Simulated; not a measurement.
Single-point calculation, with input and output: C₄H₅F₃O

System: C₄H₅F₃O, multiplicity 3.
Method: UKS PBEsol-d3bj/pcseg-2.

Some settings of this run were made unusual or wrong on purpose. The geometry comes from this level: PBE0-D4/def2-TZVP.

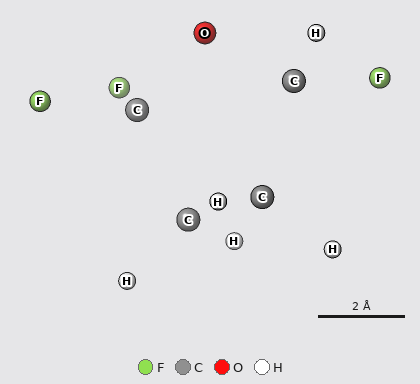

Figure 1. The input geometry (ball-and-stick view, seen at an oblique angle). Sticks are drawn by distance; a stretched bond gets none, so the picture shows separate pieces.

Input file:
```yaml
crystal:
  periodic: [false, false, false]
  atoms:
    - {symbol: F, position_ang: [-2.988048, 2.188806, -1.865358]}
    - {symbol: C, position_ang: [-0.456308, 2.103780, -1.276132]}
    - {symbol: C, position_ang: [0.611940, -0.464479, -1.955165]}
    - {symbol: C, position_ang: [-0.045021, -1.981485, 0.397464]}
    - {symbol: C, position_ang: [0.142536, 0.013094, 2.448967]}
    - {symbol: F, position_ang: [-1.571749, -0.272662, 4.298051]}
    - {symbol: F, position_ang: [2.424915, -0.009213, 3.602847]}
    - {symbol: O, position_ang: [-0.174859, 2.346746, 1.328501]}
    - {symbol: H, position_ang: [0.427119, 3.731438, -2.179204]}
    - {symbol: H, position_ang: [2.655389, -0.309765, -2.196449]}
    - {symbol: H, position_ang: [-0.212057, -1.190340, -3.694442]}
    - {symbol: H, position_ang: [1.213247, -3.559565, 0.786623]}
    - {symbol: H, position_ang: [-1.988367, -2.662115, 0.332454]}
basis:
  gaussian: {orbitals: pcseg-2, nuclear_model: gaussian, point_charges: [{charge: 1.00, position_ang: [5.424, 0.103, 0.034]}]}
magnetization: {spin_polarized: true, initial_magnetization: 2}
hamiltonian: {xc: {name: PBEsol}, dispersion: d3bj}
accuracy: high
output: {forces: true}
```

Machine: 4 threads of Arm Neoverse V2, 23 GiB of memory available, shared host.

Run as:
```bash
dft run in.yaml --threads 4 --pin off --events-out ev --progress --plain --max-ram 11315MiB
```

Output:
```
Functional definition: PBEsol
  name "PBEsol"
  cite "Perdew et al., Phys. Rev. Lett. 100, 136406 (2008) doi:10.1103/PhysRevLett.100.136406"
  cite "Perdew, Burke & Ernzerhof, Phys. Rev. Lett. 77, 3865 (1996) doi:10.1103/PhysRevLett.77.3865"
  parent pbesol
  exchange = pbesol_x
  correlation = pbesol_c
5166 factors; integrals over basis functions are off by at most 2.1e-8 eV
mean field evaluation 1: about -14267.2238 eV, gradient 9.3e1 eV
mean field evaluation 2: about -12595.2866 eV, gradient 3.2e2 eV
mean field evaluation 4: about -13066.6371 eV, gradient 2.6e2 eV
mean field evaluation 8: about -14317.4816 eV, gradient 1.5e1 eV
mean field evaluation 16: about -14319.7940 eV, gradient 2.0e0 eV
mean field evaluation 32: about -14284.6564 eV, gradient 7.9e1 eV
mean field evaluation 64: about -14319.7273 eV, gradient 2.9e0 eV
mean field evaluation 96: about -14317.6596 eV, gradient 9.6e0 eV
mean field evaluation 128: about -14319.7352 eV, gradient 4.4e0 eV
mean field evaluation 160: about -14318.6926 eV, gradient 8.0e0 eV
mean field evaluation 192: about -14319.5239 eV, gradient 3.5e0 eV
mean field evaluation 224: about -14319.9477 eV, gradient 4.9e-1 eV
mean field -14319.98576254 eV, -526.2497703382 hartree, gradient 1.9e-8 eV, S^2 4.485751; 12 other end points of the search recorded, 0 dependent functions left out
the calculation of the forces begins
reference -14319.98576943 eV, -526.2497705917 hartree; 33, 31 occupied and 277, 279 virtual orbitals, 5166 factors
Total energy: -14320.09815347 eV, -526.2539006287 hartree
Atom 0 at    -2.988048     2.188806    -1.865358 Å, force     1.656048    -0.082619     0.380509 eV/Å
Atom 1 at    -0.456308     2.103780    -1.276132 Å, force    -0.128923     0.907658    -0.296256 eV/Å
Atom 2 at     0.611940    -0.464479    -1.955165 Å, force     0.844799    -0.345519    -1.117750 eV/Å
Atom 3 at    -0.045021    -1.981485     0.397464 Å, force    -0.602469    -1.710989     0.191111 eV/Å
Atom 4 at     0.142536     0.013094     2.448967 Å, force     0.151437     0.289029     0.927617 eV/Å
Atom 5 at    -1.571749    -0.272662     4.298051 Å, force     1.154309     0.184845    -1.329374 eV/Å
Atom 6 at     2.424915    -0.009213     3.602847 Å, force    -1.422695     0.022403    -1.042273 eV/Å
Atom 7 at    -0.174859     2.346746     1.328501 Å, force     0.016565    -1.168281    -0.716475 eV/Å
Atom 8 at     0.427119     3.731438    -2.179204 Å, force    -0.974881    -1.667123     0.976908 eV/Å
Atom 9 at     2.655389    -0.309765    -2.196449 Å, force    -2.458037    -0.178072     0.288113 eV/Å
Atom 10 at    -0.212057    -1.190340    -3.694442 Å, force     0.993909     0.854380     2.017387 eV/Å
Atom 11 at     1.213247    -3.559565     0.786623 Å, force    -1.615392     2.013635    -0.501486 eV/Å
Atom 12 at    -1.988367    -2.662115     0.332454 Å, force     2.454514     0.879292     0.090136 eV/Å
Dipole moment:    -0.259719    -0.623538    -1.645757 e Å
```

Outcome:

```tsv
quantity	value
outcome	converged
total energy	−14320.0982 eV
mean-field energy	−14319.9858 eV
dispersion energy	−0.1124 eV
⟨S²⟩	4.486
SCF solution under orbital rotations	stable
largest force (length of the vector)	2.630 eV/Å
dipole moment	8.54 D
wall time	72 s (CPU time 4.4 min)
peak memory	2.2 GiB
```

A setting was made wrong on purpose: the coordinates are scaled as if typed in the wrong unit. The program still converged, but the numbers can't be taken as results for the intended system. ⟨S²⟩ is 4.49 against 2.00 for a pure state: the solution is spin-contaminated.
